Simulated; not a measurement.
# BeLi+ (singlet): one geometry, many settings at distance Li1–Be2 = 2.038 Å

Aim: run BeLi+ (singlet) at one geometry under a spread of methods and options, and see what each costs and gives.

Program: an electronic-structure code, Gaussian basis. Level of theory: the settings change from run to run. These are calculated values, not measurements.

30 further runs of the same task are left out: 3 for a known fault of the program, 23 that didn't finish, 4 set aside as unsound or not needed.

### 1 The geometry

The geometry derives from a PBE0/def2-TZVP stationary point (not a proven minimum). One bond is set to the value named and the two fragments are kept rigid.

2 atoms, charge 1, spin multiplicity 1.

Atoms are counted from 1 here; the program's logs count them from 0.

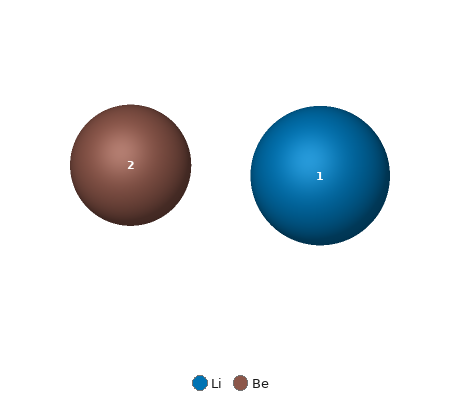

The structure; lithium blue, beryllium brown; atoms are numbered from 1 in the order of the file.

Geometry (Å):

```xyz
2
BeLi
Li    0.0000    0.0000    0.0000
Be    0.0000    0.0000    2.0380
```

### 2 MRCISD+Q(2,4)/x2c-TZVPPall

in.yaml reads:

```yaml
crystal:
  periodic: [false, false, false]
  atoms:
    - {symbol: Li, position_ang: [0.000000, 0.000000, 0.000000]}
    - {symbol: Be, position_ang: [0.000000, 0.000000, 2.038000]}
basis:
  gaussian: {orbitals: x2c-TZVPPall}
total_charge: 1
correlation: {method: fic_mrcisd_q, electrons: outside_noble_gas, active_space: {window: {electrons: 2, orbitals: 4}}}
scf: {lower_state_search: full}
```

Run with:

```sh
$ dft run in.yaml --threads 1 --pin off --events-out ev --progress --plain --max-ram 2393MiB
```

Standard output:

```text
Functional definition: HF
  name "HF"
  cite "Fock, Z. Phys. 61, 126 (1930) doi:10.1007/BF01340294"
  parent pbe
  exchange = exact_x
  correlation = 0
305 factors; integrals over basis functions are off by at most 7.4e-4 eV
mean field evaluation 1: about -593.4885 eV, gradient 4.4e0 eV
mean field evaluation 2: about -593.4898 eV, gradient 4.4e0 eV
mean field evaluation 4: about -593.6034 eV, gradient 1.4e-1 eV
mean field evaluation 8: about -593.6034 eV, gradient 7.4e-7 eV
mean field -593.60344013 eV, -21.8145240658 hartree, gradient 8.1e-7 eV, S^2 0.000000; 0 other end points of the search recorded, 0 dependent functions left out
reference -593.60344013 eV, -21.8145240658 hartree; 3, 3 occupied and 35, 35 virtual orbitals, 305 factors
state -594.73808775 eV, -21.8562215970 hartree
contracted CI cycle   1: correlation 0.00000000 eV, 0.0000000000 hartree, residual 1.58e0 eV
contracted CI cycle   2: correlation -0.05103890 eV, -0.0018756449 hartree, residual 5.93e-1 eV
contracted CI cycle   3: correlation -0.05330976 eV, -0.0019590974 hartree, residual 1.35e-1 eV
contracted CI cycle   4: correlation -0.05347956 eV, -0.0019653375 hartree, residual 3.27e-2 eV
contracted CI cycle   5: correlation -0.05348872 eV, -0.0019656741 hartree, residual 7.12e-3 eV
contracted CI cycle   6: correlation -0.05348910 eV, -0.0019656882 hartree, residual 2.22e-3 eV
contracted CI cycle   7: correlation -0.05348912 eV, -0.0019656890 hartree, residual 4.02e-4 eV
state -594.73808775 eV, -21.8562215970 hartree; corrected -594.79167134 eV, -21.8581907573 hartree
Total energy: -594.79167134 eV, -21.8581907573 hartree
Relativity: scalar
```

Wall time 0.75 s (1 thread of Arm Neoverse N1, shared host).

From the report: 6 determinants; active occupations 1.83, 0.06, 0.06, 0.06.

### 3 BCCD on RHF/6-31G

in.yaml reads:

```yaml
crystal:
  periodic: [false, false, false]
  atoms:
    - {symbol: Li, position_ang: [0.000000, 0.000000, 0.000000]}
    - {symbol: Be, position_ang: [0.000000, 0.000000, 2.038000]}
basis:
  gaussian: {orbitals: 6-31G}
total_charge: 1
magnetization: {spin_polarized: false}
correlation: {method: bccd, electrons: valence, diis_vectors: 4}
accuracy: high
scf: {lower_state_search: full}
```

Launched as before.

Standard output:

```text
Functional definition: HF
  name "HF"
  cite "Fock, Z. Phys. 61, 126 (1930) doi:10.1007/BF01340294"
  parent pbe
  exchange = exact_x
  correlation = 0
403 factors; integrals over basis functions are off by at most 3.1e-9 eV
mean field evaluation 1: about -593.2616 eV, gradient 3.0e0 eV
mean field evaluation 2: about -593.2688 eV, gradient 3.1e0 eV
mean field evaluation 4: about -593.3705 eV, gradient 1.0e-1 eV
mean field evaluation 8: about -593.3703 eV, gradient 7.4e-9 eV
mean field evaluation 16: about -593.3703 eV, gradient 9.7e-8 eV
mean field -593.37032190 eV, -21.8059571290 hartree, gradient 9.7e-8 eV, S^2 0.000000; 0 other end points of the search recorded, 0 dependent functions left out
reference -593.37032190 eV, -21.8059571290 hartree; 3, 3 occupied and 15, 15 virtual orbitals, 403 factors
second order -0.59680294 eV of doubles, -0.00000000 eV of singles
cycle   1  -0.84293017 eV  change   -2.5e-1 eV  update   7.2e-2
cycle   2  -1.08089093 eV  change   -2.4e-1 eV  update   4.0e-2
cycle   3  -1.07966183 eV  change    1.2e-3 eV  update   6.0e-3
cycle   4  -1.08505675 eV  change   -5.4e-3 eV  update   1.6e-3
cycle   5  -1.08332066 eV  change    1.7e-3 eV  update   5.6e-4
cycle   6  -1.08335211 eV  change   -3.1e-5 eV  update   2.0e-4
cycle   7  -1.08329793 eV  change    5.4e-5 eV  update   5.7e-5
cycle   8  -1.08333947 eV  change   -4.2e-5 eV  update   1.6e-5
cycle   9  -1.08333356 eV  change    5.9e-6 eV  update   4.0e-6
cycle  10  -1.08333272 eV  change    8.4e-7 eV  update   9.5e-7
cycle  11  -1.08333302 eV  change   -3.1e-7 eV  update   2.9e-7
cycle  12  -1.08333324 eV  change   -2.1e-7 eV  update   9.1e-8
cycle  13  -1.08333322 eV  change    1.7e-8 eV  update   3.5e-8
cycle  14  -1.08333321 eV  change    1.6e-8 eV  update   2.7e-8
cycle  15  -1.08333314 eV  change    6.7e-8 eV  update   9.7e-8
cycle  16  -1.08333308 eV  change    6.2e-8 eV  update   5.0e-8
cycle  17  -1.08333306 eV  change    1.4e-8 eV  update   1.2e-8
cycle  18  -1.08333306 eV  change  -8.0e-10 eV  update   4.5e-9
cycle  19  -1.08333307 eV  change   -4.0e-9 eV  update   3.4e-9
cycle  20  -1.08333307 eV  change   -1.9e-9 eV  update   1.6e-9
cycle  21  -1.08333307 eV  change  -2.5e-10 eV  update  3.8e-10
Total energy: -594.45365497 eV, -21.8457688850 hartree
```

Run time: 0.36 s. Hardware: 1 thread of Arm Neoverse N1, shared host.

From the report: correlation -1.0833 eV; largest double amplitude 0.12.

### 4 NEVPT2(2,3)/def2-SVPD

in.yaml reads:

```yaml
crystal:
  periodic: [false, false, false]
  atoms:
    - {symbol: Li, position_ang: [0.000000, 0.000000, 0.000000]}
    - {symbol: Be, position_ang: [0.000000, 0.000000, 2.038000]}
basis:
  gaussian: {orbitals: def2-SVPD}
total_charge: 1
correlation: {method: sc_nevpt2, electrons: all, active_space: {window: {electrons: 2, orbitals: 3}, states: [{multiplicity: 1, weights: [1, 1]}, {multiplicity: 3, weights: [1]}], root: 0}}
scf: {lower_state_search: off}
```

The command is unchanged.

Standard output:

```text
Functional definition: HF
  name "HF"
  cite "Fock, Z. Phys. 61, 126 (1930) doi:10.1007/BF01340294"
  parent pbe
  exchange = exact_x
  correlation = 0
these checks for a lower state are left out or cut short: stability, starts, cluster_reference, orbital_swaps, neighbouring_geometries, increment
532 factors; integrals over basis functions are off by at most 1.5e-7 eV
mean field evaluation 1: about -592.7154 eV, gradient 3.6e0 eV
mean field evaluation 2: about -592.7148 eV, gradient 3.5e0 eV
mean field evaluation 4: about -592.8313 eV, gradient 1.0e-1 eV
mean field evaluation 8: about -592.8314 eV, gradient 9.5e-6 eV
mean field -592.83137586 eV, -21.7861512273 hartree, gradient 9.5e-6 eV, S^2 0.000000; 0 other end points of the search recorded, 0 dependent functions left out
reference -592.83137586 eV, -21.7861512273 hartree; 3, 3 occupied and 21, 21 virtual orbitals, 532 factors
state -593.45768742 eV, -21.8091677525 hartree
state -588.39341231 eV, -21.6230590750 hartree
state -593.45768742 eV, -21.8091677525 hartree; corrected -593.73628495 eV, -21.8194060232 hartree
state -588.39341231 eV, -21.6230590750 hartree; corrected -588.64164019 eV, -21.6321812814 hartree
state -590.95275229 eV, -21.7171130844 hartree
state -590.95275229 eV, -21.7171130844 hartree; corrected -591.07622424 eV, -21.7216505951 hartree
Total energy: -593.73628495 eV, -21.8194060232 hartree
Checks for a lower state left out: stability, starts, cluster_reference, orbital_swaps, neighbouring_geometries, increment
```

It took 0.42 s on 1 thread of Arm Neoverse N1, shared host.

From the report: 9 determinants; active occupations (of the averaged states) 1.30, 0.58, 0.11.

### 5 MP2 on UHF/aug-cc-pVDZ

in.yaml reads:

```yaml
crystal:
  periodic: [false, false, false]
  atoms:
    - {symbol: Li, position_ang: [0.000000, 0.000000, 0.000000]}
    - {symbol: Be, position_ang: [0.000000, 0.000000, 2.038000]}
basis:
  gaussian: {orbitals: aug-cc-pVDZ}
total_charge: 1
magnetization: {spin_polarized: true, initial_magnetization: 0}
correlation: {method: mp2, electrons: outside_noble_gas}
output: {forces: true}
```

Same command.

Standard output:

```text
Functional definition: HF
  name "HF"
  cite "Fock, Z. Phys. 61, 126 (1930) doi:10.1007/BF01340294"
  parent pbe
  exchange = exact_x
  correlation = 0
408 factors; integrals over basis functions are off by at most 4.1e-4 eV
mean field evaluation 1: about -593.3874 eV, gradient 2.4e0 eV
mean field evaluation 2: about -593.3998 eV, gradient 2.4e0 eV
mean field evaluation 4: about -593.5094 eV, gradient 7.0e-2 eV
mean field evaluation 8: about -593.5087 eV, gradient 2.9e-6 eV
mean field evaluation 16: about -593.5087 eV, gradient 2.3e-2 eV
mean field evaluation 32: about -593.5088 eV, gradient 4.3e-8 eV
mean field evaluation 64: about -593.5073 eV, gradient 4.0e-2 eV
mean field -593.50877683 eV, -21.8110452538 hartree, gradient 2.1e-7 eV, S^2 0.010631; 5 other end points of the search recorded, 0 dependent functions left out
2 core orbitals not correlated: weight in the atoms' cores, before any rotation towards them, 1.000 or more for the frozen orbitals, at most 0.000 for the correlated occupied ones
reference -593.50877683 eV, -21.8110452538 hartree; 1, 1 occupied and 43, 43 virtual orbitals, 408 factors
second order -0.68968487 eV of doubles, -0.00000000 eV of singles
the calculation of the forces begins
Total energy: -594.19846170 eV, -21.8363907054 hartree
Atom 0 at     0.000000     0.000000     0.000000 Å, force     0.000000     0.000000    -2.061218 eV/Å
Atom 1 at     0.000000     0.000000     2.038000 Å, force    -0.000000    -0.000000     2.061218 eV/Å
Dipole moment:    -0.000000    -0.000000    -0.089502 e Å
```

It took 0.78 s on 1 thread of Arm Neoverse N1, shared host.

From the report: ⟨S²⟩ of the determinant 0.011 (pure singlet: 0.00).

### 6 FCI/cc-pVTZ-DK

in.yaml reads:

```yaml
crystal:
  periodic: [false, false, false]
  atoms:
    - {symbol: Li, position_ang: [0.000000, 0.000000, 0.000000]}
    - {symbol: Be, position_ang: [0.000000, 0.000000, 2.038000]}
basis:
  gaussian: {orbitals: cc-pVTZ-DK}
total_charge: 1
correlation: {method: fci, electrons: outside_noble_gas}
```

Same command.

Standard output:

```text
Functional definition: HF
  name "HF"
  cite "Fock, Z. Phys. 61, 126 (1930) doi:10.1007/BF01340294"
  parent pbe
  exchange = exact_x
  correlation = 0
645 factors; integrals over basis functions are off by at most 1.7e-7 eV
mean field evaluation 1: about -593.5152 eV, gradient 3.9e0 eV
mean field evaluation 2: about -593.5153 eV, gradient 3.9e0 eV
mean field evaluation 4: about -593.6284 eV, gradient 1.3e-1 eV
mean field evaluation 8: about -593.6284 eV, gradient 7.1e-7 eV
mean field -593.62836816 eV, -21.8154401540 hartree, gradient 4.2e-7 eV, S^2 0.000000; 0 other end points of the search recorded, 0 dependent functions left out; unrestricted orbitals would lower it
mean field evaluation 16: about -593.6166 eV, gradient 2.4e-1 eV
2 core orbitals not correlated: weight in the atoms' cores, before any rotation towards them, 1.000 or more for the frozen orbitals, at most 0.000 for the correlated occupied ones
reference -593.62836816 eV, -21.8154401540 hartree; 1, 1 occupied and 57, 57 virtual orbitals, 645 factors
state -594.86605343 eV, -21.8609242489 hartree
Total energy: -594.86605343 eV, -21.8609242489 hartree
Relativity: scalar
```

It took 1.8 s on 1 thread of Arm Neoverse N1, shared host.

From the report: 1,004 determinants, symmetry A1.

### 7 MRCISD+Q(4,7)/def2-TZVP

in.yaml reads:

```yaml
crystal:
  periodic: [false, false, false]
  atoms:
    - {symbol: Li, position_ang: [0.000000, 0.000000, 0.000000]}
    - {symbol: Be, position_ang: [0.000000, 0.000000, 2.038000]}
basis:
  gaussian: {orbitals: def2-TZVP}
total_charge: 1
correlation: {method: fic_mrcisd_q, electrons: valence, active_space: {window: {electrons: 4, orbitals: 7}}}
```

Launched as before.

Standard output:

```text
Functional definition: HF
  name "HF"
  cite "Fock, Z. Phys. 61, 126 (1930) doi:10.1007/BF01340294"
  parent pbe
  exchange = exact_x
  correlation = 0
309 factors; integrals over basis functions are off by at most 2.7e-4 eV
mean field evaluation 1: about -593.4022 eV, gradient 4.4e0 eV
mean field evaluation 2: about -593.4036 eV, gradient 4.4e0 eV
mean field evaluation 4: about -593.5174 eV, gradient 1.3e-1 eV
mean field evaluation 8: about -593.5175 eV, gradient 5.9e-7 eV
mean field -593.51749398 eV, -21.8113656033 hartree, gradient 6.3e-7 eV, S^2 0.000000; 0 other end points of the search recorded, 0 dependent functions left out
reference -593.51749398 eV, -21.8113656033 hartree; 3, 3 occupied and 30, 30 virtual orbitals, 309 factors
state -595.20556309 eV, -21.8734009987 hartree
contracted CI cycle   1: correlation 0.00000000 eV, 0.0000000000 hartree, residual 2.42e1 eV
contracted CI cycle   2: correlation -1.28172229 eV, -0.0471024253 hartree, residual 2.03e0 eV
contracted CI cycle   3: correlation -1.29755381 eV, -0.0476842228 hartree, residual 7.87e-1 eV
contracted CI cycle   4: correlation -1.29981062 eV, -0.0477671591 hartree, residual 3.97e-1 eV
contracted CI cycle   5: correlation -1.30050470 eV, -0.0477926664 hartree, residual 1.74e-1 eV
contracted CI cycle   6: correlation -1.30063008 eV, -0.0477972738 hartree, residual 9.21e-2 eV
contracted CI cycle   7: correlation -1.30066704 eV, -0.0477986320 hartree, residual 3.15e-2 eV
contracted CI cycle   8: correlation -1.30067210 eV, -0.0477988182 hartree, residual 1.71e-2 eV
contracted CI cycle   9: correlation -1.30067339 eV, -0.0477988653 hartree, residual 7.48e-3 eV
contracted CI cycle  10: correlation -1.30067369 eV, -0.0477988765 hartree, residual 3.47e-3 eV
contracted CI cycle  11: correlation -1.30067374 eV, -0.0477988783 hartree, residual 1.36e-3 eV
contracted CI cycle  12: correlation -1.30067375 eV, -0.0477988786 hartree, residual 5.69e-4 eV
state -595.20556309 eV, -21.8734009987 hartree; corrected -596.51231959 eV, -21.9214234143 hartree
Total energy: -596.51231959 eV, -21.9214234143 hartree
```

Run time: 2.6 s. Hardware: 1 thread of Arm Neoverse N1, shared host.

From the report: 151 determinants; active occupations 2.00, 1.83, 0.06, 0.06, 0.06, 0.00, 0.00.

### 8 NEVPT2(2,3)/6-31++G**

in.yaml reads:

```yaml
crystal:
  periodic: [false, false, false]
  atoms:
    - {symbol: Li, position_ang: [0.000000, 0.000000, 0.000000]}
    - {symbol: Be, position_ang: [0.000000, 0.000000, 2.038000]}
basis:
  gaussian: {orbitals: "6-31++G**", point_charges: [{charge: 0.50, position_ang: [4.647, -0.970, -0.560]}]}
total_charge: 1
correlation: {method: sc_nevpt2, electrons: outside_noble_gas, active_space: {window: {electrons: 2, orbitals: 3}, states: [{multiplicity: 1, weights: [0.5, 1]}, {multiplicity: 3, weights: [1]}]}}
output: {forces: true}
```

Same command.

Standard output:

```text
Functional definition: HF
  name "HF"
  cite "Fock, Z. Phys. 61, 126 (1930) doi:10.1007/BF01340294"
  parent pbe
  exchange = exact_x
  correlation = 0
590 factors; integrals over basis functions are off by at most 2.1e-7 eV
mean field evaluation 1: about -591.8807 eV, gradient 3.5e0 eV
mean field evaluation 2: about -591.8949 eV, gradient 3.5e0 eV
mean field evaluation 4: about -592.0050 eV, gradient 1.1e-1 eV
mean field evaluation 8: about -592.0049 eV, gradient 1.5e-6 eV
mean field -592.00485427 eV, -21.7557771190 hartree, gradient 1.4e-6 eV, S^2 0.000000; 0 other end points of the search recorded, 0 dependent functions left out
reference -592.00485427 eV, -21.7557771190 hartree; 3, 3 occupied and 35, 35 virtual orbitals, 590 factors
state -592.51841695 eV, -21.7746501995 hartree
state -587.49879146 eV, -21.5901823650 hartree
state -592.51841695 eV, -21.7746501995 hartree; corrected -592.85442049 eV, -21.7869981018 hartree
state -587.49879146 eV, -21.5901823650 hartree; corrected -587.78604791 eV, -21.6007388451 hartree
state -590.03404241 eV, -21.6833511191 hartree
state -590.03404241 eV, -21.6833511191 hartree; corrected -590.11010045 eV, -21.6861462005 hartree
the calculation of the forces begins
Total energy: -589.72934344 eV, -21.6721536386 hartree
Atom 0 at     0.000000     0.000000     0.000000 Å, force    -0.247308     0.051622    -2.458715 eV/Å
Atom 1 at     0.000000     0.000000     2.038000 Å, force    -0.012932     0.002699     2.495747 eV/Å
Dipole moment:    -0.201360     0.042031    -0.420370 e Å
```

Run time: 1.6 s. Hardware: 1 thread of Arm Neoverse N1, shared host.

From the report: 9 determinants; active occupations (of the averaged states) 1.23, 0.69, 0.08.

### 9 CCSDT on RHF/def2-SVP

in.yaml reads:

```yaml
crystal:
  periodic: [false, false, false]
  atoms:
    - {symbol: Li, position_ang: [0.000000, 0.000000, 0.000000]}
    - {symbol: Be, position_ang: [0.000000, 0.000000, 2.038000]}
basis:
  gaussian: {orbitals: def2-SVP}
total_charge: 1
magnetization: {spin_polarized: false}
correlation: {method: ccsdt, electrons: outside_noble_gas}
scf: {omitted_lower_state_checks: [cluster_reference]}
```

Same command.

Standard output:

```text
Functional definition: HF
  name "HF"
  cite "Fock, Z. Phys. 61, 126 (1930) doi:10.1007/BF01340294"
  parent pbe
  exchange = exact_x
  correlation = 0
these checks for a lower state are left out or cut short: cluster_reference
405 factors; integrals over basis functions are off by at most 1.6e-7 eV
mean field evaluation 1: about -592.7122 eV, gradient 3.5e0 eV
mean field evaluation 2: about -592.7111 eV, gradient 3.5e0 eV
mean field evaluation 4: about -592.8278 eV, gradient 9.5e-2 eV
mean field evaluation 8: about -592.8277 eV, gradient 5.2e-5 eV
mean field -592.82770211 eV, -21.7860162196 hartree, gradient 1.3e-6 eV, S^2 0.000000; 0 other end points of the search recorded, 0 dependent functions left out
2 core orbitals not correlated: weight in the atoms' cores, before any rotation towards them, 1.000 or more for the frozen orbitals, at most 0.000 for the correlated occupied ones
reference -592.82770211 eV, -21.7860162196 hartree; 1, 1 occupied and 15, 15 virtual orbitals, 405 factors
second order -0.54004961 eV of doubles, -0.00000000 eV of singles
cycle   1  -0.78726002 eV  change   -2.5e-1 eV  update   7.5e-2
cycle   2  -1.03845378 eV  change   -2.5e-1 eV  update   4.2e-2
cycle   3  -1.04383903 eV  change   -5.4e-3 eV  update   7.8e-3
cycle   4  -1.05223885 eV  change   -8.4e-3 eV  update   2.2e-3
cycle   5  -1.04813272 eV  change    4.1e-3 eV  update   7.9e-4
cycle   6  -1.04878928 eV  change   -6.6e-4 eV  update   2.6e-4
cycle   7  -1.04910998 eV  change   -3.2e-4 eV  update   5.1e-5
cycle   8  -1.04896867 eV  change    1.4e-4 eV  update   2.2e-5
cycle   9  -1.04899429 eV  change   -2.6e-5 eV  update   5.1e-6
cycle  10  -1.04899299 eV  change    1.3e-6 eV  update   7.6e-7
cycle  11  -1.04899340 eV  change   -4.1e-7 eV  update   1.5e-7
cycle  12  -1.04899328 eV  change    1.2e-7 eV  update   4.0e-8
Total energy: -593.87669539 eV, -21.8245660117 hartree
Checks for a lower state left out: cluster_reference
```

Run time: 0.3 s. Hardware: 1 thread of Arm Neoverse N1, shared host.

From the report: correlation -1.0490 eV; T1 0.037; largest double amplitude 0.14.

### 10 NEVPT2(2,9)/pcseg-2

in.yaml reads:

```yaml
crystal:
  periodic: [false, false, false]
  atoms:
    - {symbol: Li, position_ang: [0.000000, 0.000000, 0.000000]}
    - {symbol: Be, position_ang: [0.000000, 0.000000, 2.038000]}
basis:
  gaussian: {orbitals: pcseg-2, fitting: {mean_field: def2-universal-jkfit}}
total_charge: 1
hamiltonian: {pseudopotentials: {relativity: scalar}}
correlation: {method: sc_nevpt2, electrons: outside_noble_gas, active_space: {window: {electrons: 2, orbitals: 9}}}
scf: {lower_state_search: light}
```

Launched as before.

Standard output:

```text
Functional definition: HF
  name "HF"
  cite "Fock, Z. Phys. 61, 126 (1930) doi:10.1007/BF01340294"
  parent pbe
  exchange = exact_x
  correlation = 0
102 factors; integrals over basis functions are off by at most 4.2e-1 eV
mean field evaluation 1: about -593.4097 eV, gradient 3.6e0 eV
mean field evaluation 2: about -593.5099 eV, gradient 1.1e0 eV
mean field evaluation 4: about -593.5218 eV, gradient 1.9e-4 eV
mean field -593.52182341 eV, -21.8115247069 hartree, gradient 6.7e-7 eV, S^2 0.000000; 0 other end points of the search recorded, 0 dependent functions left out
reference -593.52182341 eV, -21.8115247069 hartree; 3, 3 occupied and 27, 27 virtual orbitals, 102 factors
state -594.66944016 eV, -21.8536988443 hartree
state -594.66944016 eV, -21.8536988443 hartree; corrected -594.67211237 eV, -21.8537970462 hartree
WARN: 1 active orbitals are nearly empty or full. The corrections depend on them more than the energy does, and are more stable in an active space without them
Total energy: -594.67211237 eV, -21.8537970462 hartree
Relativity: scalar
```

Run time: 1.8 s. Hardware: 1 thread of Arm Neoverse N1, shared host.

From the report: 33 determinants; active occupations 1.84, 0.05, 0.05, 0.05, 0.00, 0.00, 0.00, 0.00, 0.00. The report marks this result as in doubt.

### 11 The runs in one table

 † marks a result that the program doubts.

```csv
level,correlated,functions,energy (eV),time
"MRCISD+Q(2,4)/x2c-TZVPPall",outside noble gas,38,-594.7917,0.75 s
BCCD on RHF/6-31G,valence,18,-594.4537,0.36 s
"NEVPT2(2,3)/def2-SVPD (lowest root of an average)",all,24,-593.7363,0.42 s
MP2 on UHF/aug-cc-pVDZ,outside noble gas,46,-594.1985,0.78 s
FCI/cc-pVTZ-DK,outside noble gas,60,-594.8661,1.8 s
"MRCISD+Q(4,7)/def2-TZVP",valence,33,-596.5123,2.6 s
"NEVPT2(2,3)/6-31++G** (mean of several states, beside a point charge)",outside noble gas,38,-589.7293,1.6 s
CCSDT on RHF/def2-SVP,outside noble gas,18,-593.8767,0.3 s
"NEVPT2(2,9)/pcseg-2 (relativity set) †",outside noble gas,30,-594.6721,1.8 s
```

### 12 Results

```
quantity                           value
    runs                               9
quickest    CCSDT on RHF/def2-SVP, 0.3 s
 slowest  MRCISD+Q(4,7)/def2-TZVP, 2.6 s
```

**Reading.** Total energies in different bases, with other cores or another treatment of relativity can't be set against each other. MRCISD+Q(4,7)/def2-TZVP took 9 times as long as CCSDT on RHF/def2-SVP; the jobs differ in more than the method.
